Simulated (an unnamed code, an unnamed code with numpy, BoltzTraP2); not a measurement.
## AgI: electron mobility, acoustic against temperature, fitted and tested on a withheld row

System: AgI, 1 Ag and 1 I in the cell, space group Fm-3m. Cell as run: a = 4.171, b = 4.171, c = 4.171 Å, angles 60.0, 60.0, 60.0°, 2 atoms. From the study “AgI: polar coupling, polarons and model mobilities”.

Method: DFT LDA, scalar-relativistic, plane waves, PAW (unnamed code). Settings shared by all rows: cutoff 420 eV. The relaxation-time mobilities include in-scattering, computed again from the inputs after a first pass without it. The continuum model cannot tell whether a carrier traps itself on a few atoms, as holes do in many halides and oxides. Two models stand side by side: the polaron model dresses the carrier and counts polar modes alone, while the relaxation-time model keeps the bare mass and adds acoustic and impurity scattering, so their mobilities need not agree. Hellwarth's formula also reads low where kT is well under the phonon energy, by about 3kT/2ħω. These are closed-form models on parabolic, isotropic bands, good for trends.

Models at n = N_ionised = 1e16 cm^-3; no intervalley or optical deformation scattering.

The table, with one value held back:

```csv
temperature (K),"electron mobility, acoustic (cm²/Vs)"
100,57000
150,31000
200,?
300,11000
400,7130
500,5100
700,3080
```

Choose a law, fit it, and give the withheld electron mobility, acoustic (temperature = 200 K).

**Law.** Phonon-limited mobilities often follow a power of the temperature over a limited range, a straight line of ln μ against ln T. Only rows from 200 K up are used. In symbols, ln μ = c0 + c1 ln T, with electron mobility, acoustic in cm²/Vs.

**Fit.** Least squares on 4 rows: the means are 6.11525 for ln T and 8.68687 for ln μ; the sums about the means are Sxx = 0.384441 and Sxy = -0.577549. So c1 = Sxy/Sxx = -1.5023 and c0 = 8.68687 − c1 × 6.11525 = 17.874.

```csv
temperature (K),ln T,ln μ,computed,fit,computed − fit
300,5.7038,9.3057,11000,10994.8,5.2
400,5.9915,8.8721,7130,7136.4,-6.4
500,6.2146,8.5370,5100,5104.1,-4.1
700,6.5511,8.0327,3080,3078.8,1.2
```

The exponent is c1 = -1.5, so μ goes as T^-1.5 over this range. This recovers the T^(−3/2) law that the deformation-potential formula has built in.

**Prediction.** At temperature = 200 K, ln T = 5.2983, the fit gives ln μ = 9.9144, so the law predicts 20218.7 cm²/Vs. The computed value is 20200 cm²/Vs, 18.7 below the prediction (0.1 % of it). The row lies beyond the fitted rows, so this is an extrapolation.

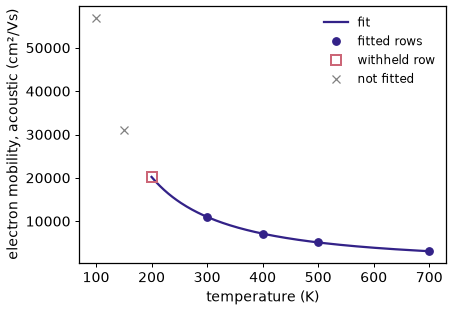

The rows, the fitted law and the withheld row.

Measured cost of this study's runs, whether or not they are used above (LDA, AgI, 2 atoms), all on 2 threads of Intel Xeon Platinum 8259CL at 2.50GHz (Skylake/Cascade Lake), shared host:

| program | run | k-mesh | cutoff | dense mesh | runs | wall time |
| --- | --- | --- | --- | --- | --- | --- |
| unnamed code | SCF | 6×6×6 | 420 eV | – | 1 | 4.6 s |
| unnamed code | cell relaxation | 10×10×10 | 420 eV | – | 3 | 3.1 to 7.6 s each |
| unnamed code | SCF, dense-mesh levels and bands, from a saved state | 10×10×10 | 420 eV | 20×20×20 | 1 | 6 s |
| unnamed code | SCF and states at listed k-points, from a saved state | 10×10×10 | 420 eV | – | 1 | 3.9 s |
| BoltzTraP2 | BoltzTraP2 interpolation and integration | – | – | 20×20×20 | 1 | 7.3 s |
| unnamed code | SCF and states at listed k-points | 8×8×8 | 420 eV | – | 6 | 1.6 to 2.7 s each |
| unnamed code | SCF | 8×8×8 | 420 eV | – | 2 | 1.7 to 3.7 s each |
| unnamed code | DFPT phonons | 10×10×10 | 420 eV | – | 1 | 58 s |

[Launcher and loader lines and one remark on files are left out of these logs.]

[Logs are printed without paths, hosts, clocks, repeated set-up lines and the standing remarks that a program may print on its own settings, such as how far it seeks lower states.]

[Hosts, paths, dates, database ids (printed as entryN), source tags and the programs' standing remarks are cut or masked in the printed files.]
